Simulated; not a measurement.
# Single-point calculation, with input and output: C2H4FGe

System: C2H4FGe, multiplicity 4.
Method: UKS RPBE/def2-SVPD.

Some settings of this run were made unusual or wrong on purpose. The geometry was changed on purpose from one at this level: PBE0-D4/def2-TZVP.

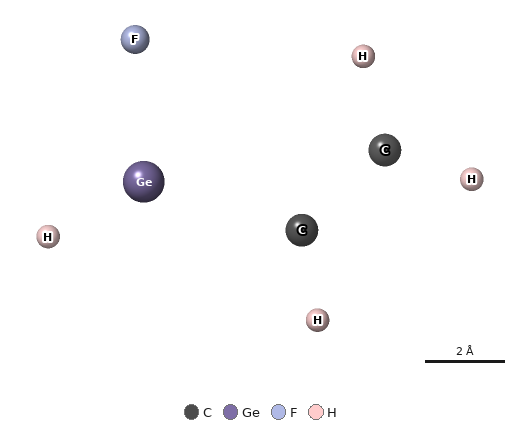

The structure (ball-and-stick view, seen on its broad side). Sticks are drawn by distance; a stretched bond gets none, so the picture shows separate pieces.

Input file
```yaml
crystal:
  periodic: [false, false, false]
  atoms:
    - {symbol: C, position_ang: [-0.404761, 2.890401, -0.442570]}
    - {symbol: C, position_ang: [1.262295, 0.464107, -0.909245]}
    - {symbol: Ge, position_ang: [0.558598, -3.119280, 1.390860]}
    - {symbol: F, position_ang: [-2.481018, -2.640604, 3.368850]}
    - {symbol: H, position_ang: [0.060351, 4.851102, -1.713282]}
    - {symbol: H, position_ang: [-2.106718, 2.865371, 1.334435]}
    - {symbol: H, position_ang: [2.950317, 0.375972, -2.514367]}
    - {symbol: H, position_ang: [0.103670, -5.977575, -0.478857]}
basis:
  gaussian: {orbitals: def2-SVPD}
magnetization: {spin_polarized: true, initial_magnetization: 3}
hamiltonian: {xc: {name: RPBE}}
scf: {lower_state_search: off}
```

Machine: 4 threads of Arm Neoverse V2, 23 GiB of memory available, shared host.

Launched with:
```bash
dft run in.yaml --threads 4 --pin off --events-out ev --progress --plain --max-ram 10444MiB
```

The program's output
```
Functional definition: RPBE
  name "RPBE"
  cite "Hammer, Hansen & Nørskov, Phys. Rev. B 59, 7413 (1999) doi:10.1103/PhysRevB.59.7413"
  cite "Perdew, Burke & Ernzerhof, Phys. Rev. Lett. 77, 3865 (1996) doi:10.1103/PhysRevLett.77.3865"
  parameter kappa = 0.804
  parameter beta = 0.06672455060314922
  exchange = rpbe_x(kappa = kappa, mu = beta*pi^2/3)
  correlation = pbe_c(beta = beta)
these checks for a lower state are left out or cut short: stability, starts, cluster_reference, orbital_swaps, neighbouring_geometries, increment
1188 factors; their error is unknown
mean field evaluation 1: about -61318.1188 eV, gradient 4.2e1 eV
mean field evaluation 2: about -60823.5975 eV, gradient 1.5e2 eV
mean field evaluation 4: about -60835.1876 eV, gradient 1.5e2 eV
mean field evaluation 8: about -61332.6968 eV, gradient 3.2e0 eV
mean field evaluation 16: about -61333.2717 eV, gradient 1.3e-2 eV
mean field -61333.27179896 eV, -2253.9561654269 hartree, gradient 3.1e-6 eV, S^2 6.063867; 0 other end points of the search recorded, 0 dependent functions left out
reference -61333.27188318 eV, -2253.9561685219 hartree; 30, 27 occupied and 103, 106 virtual orbitals, 1188 factors
Total energy: -61333.27188318 eV, -2253.9561685219 hartree
Checks for a lower state left out: stability, starts, cluster_reference, orbital_swaps, neighbouring_geometries, increment
```

What the run reported

```json
{"quantity": "outcome", "value": "converged"}
{"quantity": "total energy", "value": "−61333.2719 eV"}
{"quantity": "⟨S²⟩", "value": "6.064"}
{"quantity": "wall time", "value": "2.5 s (CPU time 9.2 s)"}
{"quantity": "peak memory", "value": "0.39 GiB"}
```

A setting was made wrong on purpose: apart. The program still converged; that alone doesn't make its numbers results for the intended system. ⟨S²⟩ is 6.06 against 3.75 for a pure state: the solution is spin-contaminated.
